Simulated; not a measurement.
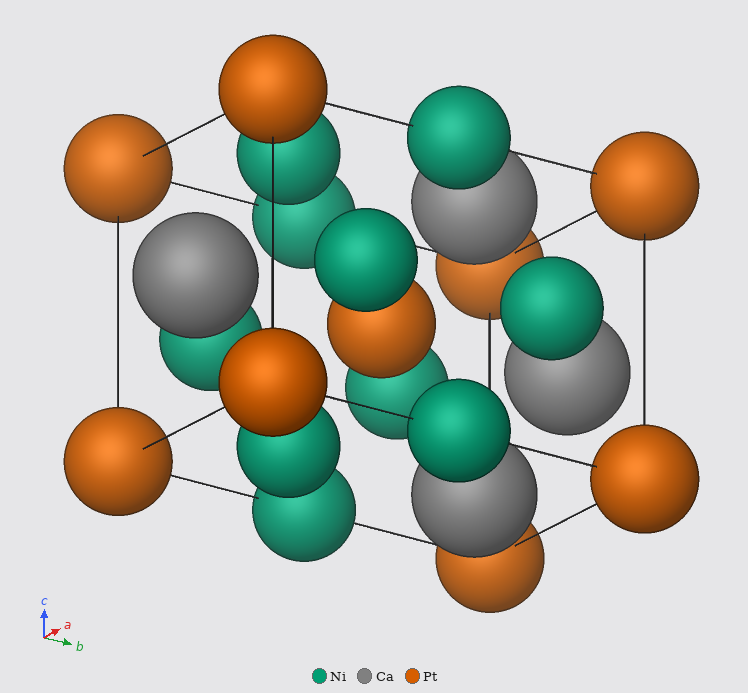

This spheres-only model is shown from a general direction. Atoms at the boundary of the conventional unit cell (the box) are drawn once for each face, edge or corner they touch.

The solid is CaNi$_{2}$Pt. It is primitive monoclinic, space group P2 (No. 3). Content of the cell: 2 Ca, 4 Ni, 2 Pt (Z = 2). About every Ca there are six Ni, four Pt and two Ca in a distorted cuboctahedral arrangement. Each Pt has eight Ni and four Ca in a distorted cuboctahedral arrangement.

The model was built from a structure listed in the Materials Project, with elements exchanged, so it need not be a known form of the compound. Earlier steps of the study may have refined or changed the cell and positions. It was set up as input for a calculation with the program.

Timing: the PBEsol cell relaxation behind this (8 atoms in its input) was stopped at its time limit after 6.5 min of wall time on one thread (processor not recorded). The program was a development build.
